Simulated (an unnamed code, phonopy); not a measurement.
# MgS (Niningerite): free energy at 0 K against volume, fitted and tested on a withheld row

System: MgS (Niningerite), 1 Mg and 1 S in the cell, space group Fm-3m. From the study “Quasi-harmonic thermodynamics of MgS (Niningerite, Fm-3m)”.

Method: DFT PBE, scalar-relativistic, plane waves, PAW (unnamed code).

Computed values, one withheld:

| volume (Å³/atom) | free energy at 0 K (meV/atom) |
| --- | --- |
| 17.883 | 2.33 |
| 18.153 | ? |
| 18.481 | 4.39 |
| 18.787 | 8.57 |
| 19.098 | 14.76 |

**Question.** Choose a law, fit it, and give the withheld free energy at 0 K (volume = 18.153 Å³/atom).

**Law.** Energy against volume follows the Birch–Murnaghan form, which is a polynomial in the Eulerian strain: second order (which fixes B′ at 4), a parabola in t = (V/18.481)^(−2/3) − 1. In symbols, E = c0 + c1 t + c2 t², with free energy at 0 K in meV/atom.

**Fit.** Least squares on 4 rows gives c0 = 4.3893, c1 = -288.144 and c2 = 8807.29.

```
volume (Å³/atom)          t  computed     fit  computed − fit
          17.883   0.022171      2.33   2.330           0.000
          18.481          0      4.39   4.389           0.001
          18.787  -0.010888      8.57   8.571          -0.001
          19.098  -0.021656     14.76  14.760           0.000
```

The slope vanishes at t = 0.01636, so the minimum lies at V = 18.481 × (1 + t)^(−3/2) = 18.04 Å³/atom. There B = V d²E/dV² = (4/9)(1 + t)² (d²E/dt²) / V = 71.8 GPa.

**Prediction.** At volume = 18.153 Å³/atom, t = 0.01201, so the law predicts 2.199 meV/atom. The computed value is 2.20 meV/atom, within one unit of its last digit of the prediction. The row lies between fitted rows, so this is an interpolation.

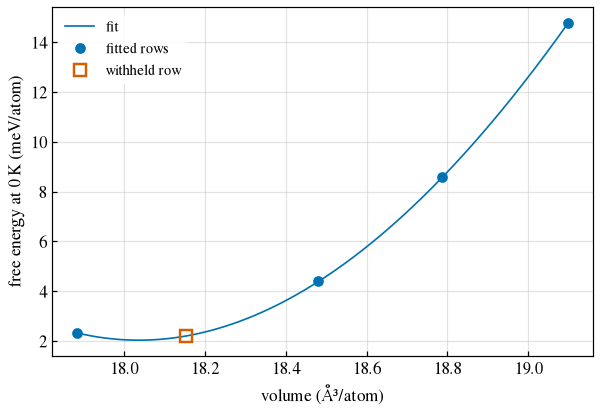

The rows, the fitted law and the withheld row.

Wall times in the study that this comes from, which may hold more runs than are used here (unnamed code, PBE, MgS, 2 atoms, k-mesh 8×8×8), all on 4 threads of Intel Xeon Platinum 8488C (Sapphire Rapids), shared host:

| run | cutoff | q-mesh | wall time |
| --- | --- | --- | --- |
| cell relaxation | 420 eV | – | 1.1 s |
| DFPT phonons and thermal expansion | 487.2 eV | 4×4×4 | 4 min |

[Logs are printed without paths, hosts, clocks, repeated set-up lines and the standing remarks that a program may print on its own settings, such as how far it seeks lower states.]

[Hosts, paths, dates, database ids (printed as entryN), source tags and the programs' standing remarks are cut or masked in the printed files.]

[A step with changed settings may run another functional than the one named; its input shows which.]
